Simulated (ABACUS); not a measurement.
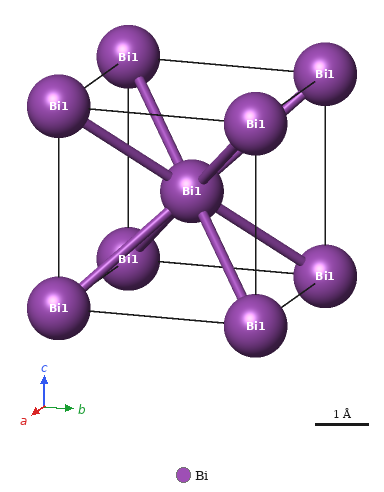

Fig. 1: The input geometry (ball-and-stick view of the cell 2 times as large as that of the calculation, set on its symmetry axes, seen slightly off an axis; atoms are numbered from 1 in the order of the input).

Run report: Bi, band-structure run

The run: band-structure run of Bi (Im-3m, 1 atom in the cell). Method and program: Kohn-Sham DFT of a periodic cell, M06-L, SG15 ONCV 1.2 PBE, no spin polarisation (ABACUS 3.10.1).

The structure derives from a Materials Project entry. It belongs to a series of runs on one base structure; here: bands on the converged density.

Input
```
INPUT_PARAMETERS
suffix              Bi
calculation         nscf
basis_type          pw
pseudo_dir          ./
symmetry            -1
dft_functional      MGGA_X_M06_L+MGGA_C_M06_L
ecutwfc             76.0
pseudo_rcut         10
nspin               1
nbands              18
ks_solver           dav
smearing_method     fd
smearing_sigma      0.00367493
scf_thr             1e-08
scf_nmax            100
mixing_type         broyden
mixing_beta         0.7
mixing_tau          1
init_chg            file
pw_diag_thr         1e-07
out_band            1
kpar                4
```

File STRU
```
ATOMIC_SPECIES
Bi 208.9804 Bi_ONCV_PBE-1.2.upf

LATTICE_CONSTANT
6.4854235633

LATTICE_VECTORS
-0.5773502692 0.5773502692 0.5773502692
0.5773502692 -0.5773502692 0.5773502692
0.5773502692 0.5773502692 -0.5773502692

ATOMIC_POSITIONS
Cartesian

Bi
0.0
1
0.0000000000 0.0000000000 0.0000000000 1 1 1
```

File KPT
```
K_POINTS
8
Line
0.00000000 0.00000000 0.00000000 10 // G
0.50000000 -0.50000000 0.50000000 10 // H
0.00000000 0.00000000 0.50000000 10 // N
0.00000000 0.00000000 0.00000000 10 // G
0.25000000 0.25000000 0.25000000 10 // P
0.50000000 -0.50000000 0.50000000 1 // H
0.25000000 0.25000000 0.25000000 10 // P
0.00000000 0.00000000 0.50000000 1 // N
```

Run on 4 threads of AMD EPYC (Zen 5), 16 GiB of memory available, shared host.

Launch command:
```bash
OMP_NUM_THREADS=1 mpirun -np 4 abacus > log
```

Log
```
ABACUS v3.10.1

               Atomic-orbital Based Ab-initio Computation at UStc

 ------------------------------------------------------------------------------------

 READING GENERAL INFORMATION
                           global_out_dir = OUT.Bi/
                           global_in_card = INPUT
                               pseudo_dir = ./
                              orbital_dir =
                                    DSIZE = 4
                                    GSIZE = 1

 READING UNITCELL INFORMATION
                                    ntype = 1
                  lattice constant (Bohr) = 6.48542
              lattice constant (Angstrom) = 3.43194

 READING ATOM TYPE 1
                               atom label = Bi
                      L=0, number of zeta = 1
                      L=1, number of zeta = 1
                      L=2, number of zeta = 1
             number of atom for this type = 1

                        TOTAL ATOM NUMBER = 1
CARTESIAN COORDINATES ( UNIT =       6.485423563300 Bohr ).
    atom                   x                   y                   z     mag                  vx                  vy                  vz
tauc_Bi1            0.0000000000        0.0000000000        0.0000000000  0.0000        0.0000000000        0.0000000000        0.0000000000

                          Volume (Bohr^3) = 209.987
                             Volume (A^3) = 31.1169

 Lattice vectors: (Cartesian coordinate: in unit of a_0)
             -0.57735            +0.57735            +0.57735
             +0.57735            -0.57735            +0.57735
             +0.57735            +0.57735            -0.57735
 Reciprocal vectors: (Cartesian coordinate: in unit of 2 pi/a_0)
                   +0           +0.866025           +0.866025
            +0.866025                  +0           +0.866025
            +0.866025           +0.866025                  +0
 The esolver type has been set to : ksdft_pw

                PAO radial cut off (Bohr) = 10

 Read in pseudopotential file is Bi_ONCV_PBE-1.2.upf
                     pseudopotential type = NC
          exchange-correlation functional = PBE
                 nonlocal core correction = 0
                        valence electrons = 15
                                     lmax = 3
                           number of zeta = 0
                     number of projectors = 8
                           L of projector = 0
                           L of projector = 0
                           L of projector = 1
                           L of projector = 1
                           L of projector = 2
                           L of projector = 2
                           L of projector = 3
                           L of projector = 3
 XC functional updated to : MGGA_X_M06_L+MGGA_C_M06_L
          exchange-correlation functional = MGGA_X_M06_L+MGGA_C_M06_L
     initial pseudo atomic orbital number = 0

 SETUP THE ELECTRONS NUMBER
            electron number of element Bi = 15
      total electron number of element Bi = 15
            AUTOSET number of electrons:  = 15
                           occupied bands = 8
                                   NBANDS = 18
                                   NLOCAL = 9

%%%%%%%%%%%%%%%%%%%%%%%%%%%%%%%%%%%%%%%%%%%%%%%%%%%%%%%%%%%%%%%%%%%%%%%%%%%%%%%%%%%%%%%%%%%%%%%%%%%%%%%%%%
 Warning: the number of valence electrons in pseudopotential > 5 for Bi: [Xe] 4f14 5d10 6s2 6p3
 Pseudopotentials with additional electrons can yield (more) accurate outcomes, but may be less efficient.
 If you're confident that your chosen pseudopotential is appropriate, you can safely ignore this warning.
%%%%%%%%%%%%%%%%%%%%%%%%%%%%%%%%%%%%%%%%%%%%%%%%%%%%%%%%%%%%%%%%%%%%%%%%%%%%%%%%%%%%%%%%%%%%%%%%%%%%%%%%%%

 SETUP THE PLANE WAVE BASIS
 energy cutoff for charge/potential (unit:Ry) = 304
            fft grid for charge/potential = [ 36, 36, 36 ]
                        fft grid division = [ 1, 1, 1 ]
        big fft grid for charge/potential = [ 36, 36, 36 ]
                                     nbxx = 46656
                                     nrxx = 46656

 SETUP PLANE WAVES FOR CHARGE/POTENTIAL
                    number of plane waves = 18749
                         number of sticks = 949

 PARALLEL PW FOR CHARGE/POTENTIAL
     PROC   COLUMNS(POT)             PW
        1            949          18749
 --------------- sum -------------------
        1            949          18749
                            number of |g| = 200
                                  max |g| = 322.5
                                  min |g| = 0

----------- Double Check Mixing Parameters Begin ------------
mixing_type: broyden
mixing_beta: 0.7
mixing_gg0: 1
mixing_gg0_min: 0.1
mixing_ndim: 8
----------- Double Check Mixing Parameters End ------------

 SETUP K-POINTS
                                    nspin = 1
                                   nkstot = 62
K-POINTS DIRECT COORDINATES
 KPOINTS    DIRECT_X    DIRECT_Y    DIRECT_Z  WEIGHT
       1  0.00000000  0.00000000  0.00000000  1.0000
       2  0.05000000 -0.05000000  0.05000000  1.0000
       3  0.10000000 -0.10000000  0.10000000  1.0000
       4  0.15000000 -0.15000000  0.15000000  1.0000
       5  0.20000000 -0.20000000  0.20000000  1.0000
       6  0.25000000 -0.25000000  0.25000000  1.0000
       7  0.30000000 -0.30000000  0.30000000  1.0000
       8  0.35000000 -0.35000000  0.35000000  1.0000
       9  0.40000000 -0.40000000  0.40000000  1.0000
      10  0.45000000 -0.45000000  0.45000000  1.0000
      11  0.50000000 -0.50000000  0.50000000  1.0000
      12  0.45000000 -0.45000000  0.50000000  1.0000
      13  0.40000000 -0.40000000  0.50000000  1.0000
      14  0.35000000 -0.35000000  0.50000000  1.0000
      15  0.30000000 -0.30000000  0.50000000  1.0000
      16  0.25000000 -0.25000000  0.50000000  1.0000
      17  0.20000000 -0.20000000  0.50000000  1.0000
      18  0.15000000 -0.15000000  0.50000000  1.0000
      19  0.10000000 -0.10000000  0.50000000  1.0000
      20  0.05000000 -0.05000000  0.50000000  1.0000
      21  0.00000000  0.00000000  0.50000000  1.0000
      22  0.00000000  0.00000000  0.45000000  1.0000
      23  0.00000000  0.00000000  0.40000000  1.0000
      24  0.00000000  0.00000000  0.35000000  1.0000
      25  0.00000000  0.00000000  0.30000000  1.0000
      26  0.00000000  0.00000000  0.25000000  1.0000
      27  0.00000000  0.00000000  0.20000000  1.0000
      28  0.00000000  0.00000000  0.15000000  1.0000
      29  0.00000000  0.00000000  0.10000000  1.0000
      30  0.00000000  0.00000000  0.05000000  1.0000
[... 32 further k points ...]

           k-point number in this process = 16
       minimum distributed K point number = 15

[... K-POINTS CARTESIAN COORDINATES: 16 rows ...]

[... K-POINTS DIRECT COORDINATES: 16 rows ...]

 SETUP PLANE WAVES FOR WAVE FUNCTIONS
     energy cutoff for wavefunc (unit:Ry) = 76
              fft grid for wave functions = [ 36, 36, 36 ]
                    number of plane waves = 3055
                         number of sticks = 283

 PARALLEL PW FOR WAVE FUNCTIONS
     PROC   COLUMNS(POT)             PW
        1            283           3055
 --------------- sum -------------------
        1            283           3055

 SETUP NONLOCAL PSEUDOPOTENTIALS IN PLANE WAVE BASIS
 Bi non-local projectors:
 projector 1 L=0
 projector 2 L=0
 projector 3 L=1
 projector 4 L=1
 projector 5 L=2
 projector 6 L=2
 projector 7 L=3
 projector 8 L=3
      TOTAL NUMBER OF NONLOCAL PROJECTORS = 32

 Init Non-Local PseudoPotential table :
 Init Non-Local-Pseudopotential done.

                                     npwx = 2382

 -------------------------------------------
 NONSELF-CONSISTENT
 -------------------------------------------
                                 init_chg = file
 try to read charge from file
 Read in the charge density: OUT.Bi//Bi-CHARGE-DENSITY.restart
 try to read kinetic energy density from file
 Read in the kinetic energy density: OUT.Bi//Bi-TAU-DENSITY.restart

 PW ALGORITHM --------------- ION=   1  ELEC=   1--------------------------------
 k(1/62) Iter steps (avg)=11 threshold=1e-07
 k(2/62) Iter steps (avg)=11 threshold=1e-07
 k(3/62) Iter steps (avg)=11 threshold=1e-07
 k(4/62) Iter steps (avg)=11 threshold=1e-07
 k(5/62) Iter steps (avg)=12 threshold=1e-07
 k(6/62) Iter steps (avg)=14 threshold=1e-07
 k(7/62) Iter steps (avg)=19 threshold=1e-07
 k(8/62) Iter steps (avg)=24 threshold=1e-07
 k(9/62) Iter steps (avg)=20 threshold=1e-07
 k(10/62) Iter steps (avg)=23 threshold=1e-07
 k(11/62) Iter steps (avg)=25 threshold=1e-07
 k(12/62) Iter steps (avg)=22 threshold=1e-07
 k(13/62) Iter steps (avg)=22 threshold=1e-07
 k(14/62) Iter steps (avg)=27 threshold=1e-07
 k(15/62) Iter steps (avg)=58 threshold=1e-07
 k(16/62) Iter steps (avg)=35 threshold=1e-07
[... levels at 16 k points of this process ...]

 Density error is 0.00000000000
                          Error Threshold = 1.00000000000e-07
----------------------------------------------------------
     Energy           Rydberg                 eV
----------------------------------------------------------
 E_KohnSham     -135.3573735917      -1841.6315471614
 E_KS(sigma->0) -135.3572550866      -1841.6299348167
 E_Harris       -135.3573735917      -1841.6315471614
 E_band         -5.3442575189        -72.7123538358
 E_one_elec     -36.8622222669       -501.5362637718
 E_Hartree      26.0412028886        354.3087420595
 E_xc           -15.1946945466       -206.7344252027
 E_Ewald        -109.3414226567      -1487.6663755572
 E_entropy(-TS) -0.0002370102        -0.0032246892
 E_descf        0.0000000000         0.0000000000
 E_exx          0.0000000000         0.0000000000
 E_Fermi        0.8783852073         11.9510438584
----------------------------------------------------------

 charge density convergence is achieved
 final etot is -1841.6315472 eV
 EFERMI = 11.951043858 eV

 STATE ENERGY(eV) AND OCCUPATIONS    NSPIN == 1
 1/16 kpoint (Cartesian) = 0.0000 0.0000 0.0000 (2315 pws)
       1       -10.6016      0.0322581
       2       -10.6016      0.0322581
       3       -10.6016      0.0322581
       4       -10.4531      0.0322581
       5       -10.4531      0.0322581
       6       -1.47572      0.0322581
       7        17.4708    3.67210e-50
       8        17.4708    3.67210e-50
       9        17.4708    3.67209e-50
      10        20.9454    2.42391e-80
      11        22.8894        0.00000
      12        22.8894        0.00000
      13        22.8894        0.00000
      14        25.1130        0.00000
      15        25.1130        0.00000
      16        25.2781        0.00000
      17        25.2781        0.00000
      18        25.2781        0.00000

 2/16 kpoint (Cartesian) = 0.0000 0.086603 0.0000 (2331 pws)
       1       -10.5980      0.0322581
       2       -10.5980      0.0322581
       3       -10.5967      0.0322581
       4       -10.4566      0.0322581
       5       -10.4525      0.0322581
       6       -1.38605      0.0322581
       7        16.6035    1.25272e-42
       8        17.2135    6.30611e-48
       9        17.2135    6.30611e-48
      10        21.7536    2.31452e-87
      11        22.0874        0.00000
      12        22.6631        0.00000
      13        22.6631        0.00000
      14        25.3206        0.00000
      15        25.4421        0.00000
      16        25.9960        0.00000
      17        25.9960        0.00000
      18        26.0936        0.00000

 3/16 kpoint (Cartesian) = 0.0000 0.17321 0.0000 (2343 pws)
       1       -10.5874      0.0322581
       2       -10.5874      0.0322581
       3       -10.5826      0.0322581
       4       -10.4669      0.0322581
       5       -10.4522      0.0322581
       6       -1.11920      0.0322581
       7        15.0814    2.08205e-29
       8        16.5012    9.70237e-42
       9        16.5012    9.70237e-42
      10        20.8472    1.72728e-79
      11        22.5455        0.00000
      12        22.5455        0.00000
      13        22.9359        0.00000
      14        25.4500        0.00000
      15        26.5270        0.00000
      16        27.5199        0.00000
      17        27.5199        0.00000
      18        27.8650        0.00000

 4/16 kpoint (Cartesian) = 0.0000 0.25981 0.0000 (2339 pws)
       1       -10.5697      0.0322581
       2       -10.5697      0.0322581
       3       -10.5606      0.0322581
       4       -10.4831      0.0322581
       5       -10.4553      0.0322581
       6      -0.682772      0.0322581
       7        13.6040    1.41532e-16
       8        15.5128    3.73069e-33
       9        15.5128    3.73069e-33
      10        19.6887    1.99783e-69
      11        22.8408        0.00000
      12        22.8408        0.00000
      13        23.7885        0.00000
      14        25.6713        0.00000
      15        27.8554        0.00000
      16        29.3371        0.00000
      17        29.3371        0.00000
      18        29.8913        0.00000

 5/16 kpoint (Cartesian) = 0.0000 0.34641 0.0000 (2342 pws)
       1       -10.5455      0.0322581
       2       -10.5455      0.0322581
       3       -10.5329      0.0322581
       4       -10.5036      0.0322581
       5       -10.4655      0.0322581
       6     -0.0930616      0.0322581
       7        12.3331    1.54791e-05
       8        14.4428    7.34242e-24
       9        14.4428    7.34241e-24
      10        18.6782    1.19556e-60
      11        23.4946        0.00000
      12        23.4946        0.00000
      13        24.5024        0.00000
      14        25.9913        0.00000
      15        27.0911        0.00000
      16        31.2483        0.00000
      17        31.2483        0.00000
      18        32.0699        0.00000

 6/16 kpoint (Cartesian) = 0.0000 0.43301 0.0000 (2350 pws)
       1       -10.5265      0.0322581
       2       -10.5163      0.0322581
       3       -10.5163      0.0322581
       4       -10.5022      0.0322581
       5       -10.4848      0.0322581
       6       0.619230      0.0322581
       7        11.3303      0.0322579
       8        13.4192    5.70285e-15
       9        13.4192    5.70284e-15
      10        17.8281    2.89074e-53
      11        24.4247        0.00000
      12        24.4247        0.00000
      13        24.7268        0.00000
      14        25.3547        0.00000
      15        26.4150        0.00000
      16        33.0990        0.00000
      17        33.0990        0.00000
      18        34.3085        0.00000

[... levels at 10 further k points ...]

 --------------------------------------------
 !FINAL_ETOT_IS -1841.631547161369 eV
 --------------------------------------------

 Output bands in file: OUT.Bi/BANDS_1.dat
```

Standard output
```
ABACUS v3.10.1

               Atomic-orbital Based Ab-initio Computation at UStc

 dft_functional readin is: MGGA_X_M06_L+MGGA_C_M06_L
 dft_functional in pseudopot file is: PBE
 Please make sure this is what you need

%%%%%%%%%%%%%%%%%%%%%%%%%%%%%%%%%%%%%%%%%%%%%%%%%%%%%%%%%%%%%%%%%%%%%%%%%%%%%%%%%%%%%%%%%%%%%%%%%%%%%%%%%
 Warning: the number of valence electrons in pseudopotential > 5 for Bi: [Xe] 4f14 5d10 6s2 6p3
 Pseudopotentials with additional electrons can yield (more) accurate outcomes, but may be less efficient.
 If you're confident that your chosen pseudopotential is appropriate, you can safely ignore this warning.
%%%%%%%%%%%%%%%%%%%%%%%%%%%%%%%%%%%%%%%%%%%%%%%%%%%%%%%%%%%%%%%%%%%%%%%%%%%%%%%%%%%%%%%%%%%%%%%%%%%%%%%%%

 UNIFORM GRID DIM        : 36 * 36 * 36
 UNIFORM GRID DIM(BIG)   : 36 * 36 * 36
func,idMGGA_X_M06_L 203
func,idMGGA_C_M06_L 233
 ---------------------------------------------------------
 ---------------------------------------------------------
 SPIN    KPOINTS         PROCESSORS  THREADS
 1       62              4           4
 ---------------------------------------------------------
 Use plane wave basis
 ---------------------------------------------------------
 ELEMENT NATOM       XC
 Bi      1
 ---------------------------------------------------------
 Initial plane wave basis and FFT box
 ---------------------------------------------------------
 -------------------------------------------
 NONSELF-CONSISTENT :
 -------------------------------------------
 START CHARGE      : file
 ITER       ETOT/eV          EDIFF/eV         DRHO         DKIN     TIME/s
 DA1     -1.84163155e+03   0.00000000e+00   0.0000e+00   0.0000e+00   7.18
```

Key numbers

- outcome: converged
- space group (tolerance 0.01 Å): Im-3m (229)
- electrons treated: 15
- Fermi energy of the self-consistent step: 12.177 eV
- wall time: 7.5 s (CPU time 30 s)
- peak memory: 0.36 GiB

Notes

Spin–orbit coupling is left out, which matters for Bi.
